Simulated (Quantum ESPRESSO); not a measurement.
# Infrared spectrum of InAs from first principles

InAs in the cubic space group F4̄3m, with a = 6.023 Å. Zone-centre modes computed with LDA in Quantum ESPRESSO (a plane-wave cutoff of 1197 eV and 8 × 8 × 8 k-points), at the computed lattice constants. Each line is drawn with a width of 6 cm⁻¹, chosen for the plot; the lines are those of transverse modes, and the longitudinal ones of polar modes lie higher.

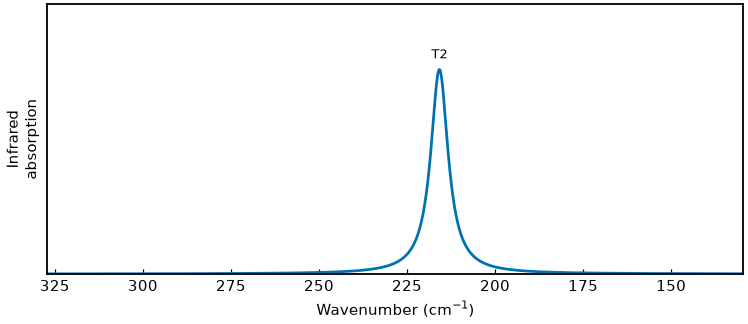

With two atoms in the primitive cell there are 3 optical modes. The two transverse ones lie at 215.8 cm⁻¹; the longitudinal one is lifted by its electric field.

Measured cost of this study's runs, whether or not they are used above (LDA, InAs, 2 atoms, k-mesh 8×8×8, cutoff 88 Ry), on shared hosts:

| program | run | q-mesh | hardware | wall time |
| --- | --- | --- | --- | --- |
| Quantum ESPRESSO's pw.x | SCF | – | 4 MPI ranks of Intel Xeon Platinum 8375C at 2.90GHz (Ice Lake) | 27 s |
| Quantum ESPRESSO's ph.x | phonons by linear response | 2×2×2 | 4 MPI ranks of Intel Xeon Platinum 8375C at 2.90GHz (Ice Lake) | 58 min |
| Quantum ESPRESSO's dynmat.x | zone-centre modes, IR and Raman | – | 1 thread of Intel Xeon Platinum 8375C at 2.90GHz (Ice Lake) | 0.6 s |

Each time is that of one step. Some steps read the files of earlier runs, which need not all be listed here.

[This study's Quantum ESPRESSO runs used version 7.5.]
